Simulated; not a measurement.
**Al3Cu: density, localisation and related maps**

Input

```
crystal:
  lattice:
    - [3.739027071, 0.0, 0.0]
    - [0.0, 3.739027071, 0.0]
    - [0.0, 0.0, 4.2213615632]
  atoms:
    - { symbol: Al, position: [0.0, 0.5, 0.5] }
    - { symbol: Al, position: [0.5, 0.0, 0.5] }
    - { symbol: Al, position: [0.5, 0.5, 0.0] }
    - { symbol: Cu, position: [0.0, 0.0, 0.0] }
basis:
  ecutwfc: 520.0
kpoints:
  mp_grid: { grid: [12, 12, 12] }
hamiltonian:
  xc: pbe
  pseudopotentials: { kind: paw, paw: { folder: soft_1 } }
scf:
  occupations: { method: gaussian, width: 0.15 }
output:
  forces: true
  stress: true
  eigenvalues: true
  write_density: true
  write_potential: true
  elf: true
  volumetric_format: npy
```

Launched as:

```sh
dft run input.yaml --threads 2 --pin off --max-ram 4096MiB --backend cpu --events-out ev --progress --plain --runs-dir out
```

Below, planes, directions and counts refer to the conventional cell (a = 3.74 Å, b = 3.74 Å, c = 4.22 Å, α = 90.00°, β = 90.00°, γ = 90.00°).

Space group P4/mmm; a point of a scan over the structure, not its minimum; a structure from a database of computed crystals, not necessarily the ambient phase; computed pressure about 4 GPa in this cell; computed without spin polarisation; PAW files of the earlier set (soft_1).

All numbers below come from DFT PBE, scalar-relativistic, plane waves, PAW.

Core electrons are frozen (PAW), and the valence fields are smoothed inside the atomic spheres.

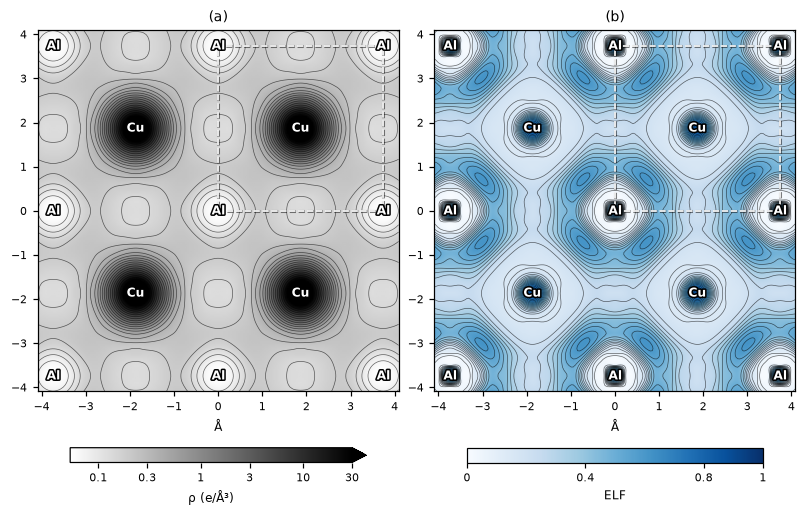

Figure 1. (a) valence electron density; (b) electron localisation function on the (001) plane of the conventional cell.

Question: Describe what can be read from this map.

Answer: Atoms in the plane: Al and Cu. Al–Cu (2.64 Å): the density is about 0.25 e/Å³ at the midpoint; the ELF peaks at about 0.60 between the atoms. Between the atoms the lowest density in this plane is 0.12 e/Å³. The features right at Cu lie inside the PAW spheres, where the map follows smoothed inner orbitals and isn't to be read closely.

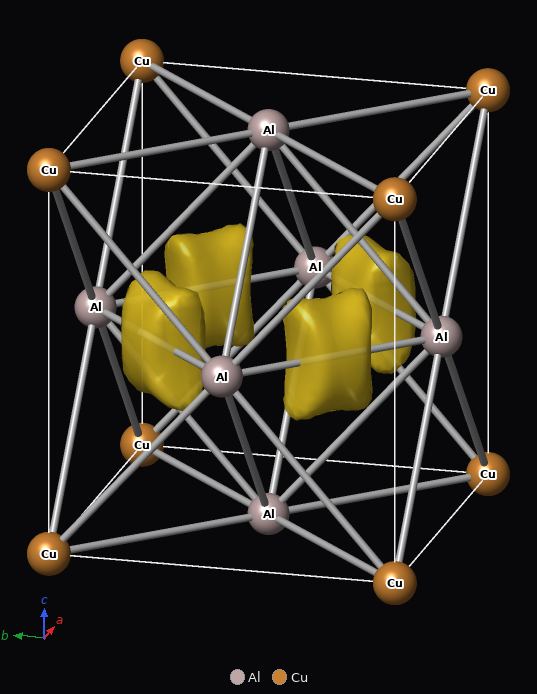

Figure 2. Isosurface of the ELF at 0.65 (yellow), seen at an oblique angle. Core shells and regions of very low density are left out. Sticks mark near contacts.

Question: Where are the electrons localised?

Answer: The ELF exceeds this value in four regions between bonded Al–Al atoms, counted in one cell of 4 atoms. Regions shared between cells count once. Profiles from the grid: Al–Al (2.64 Å): the ELF peaks at about 0.70 between the atoms.

Question: Does the calculation make it a metal, or give it a gap?

Answer: It is metallic or semimetallic at this level of theory: no gap opens.

Run time: the PBE single point behind this (4 atoms in its input) needed 22 s on 2 threads of Arm Neoverse N1, with a peak memory of 0.49 GiB. The host was shared, so the time is rough. The program was a development build.
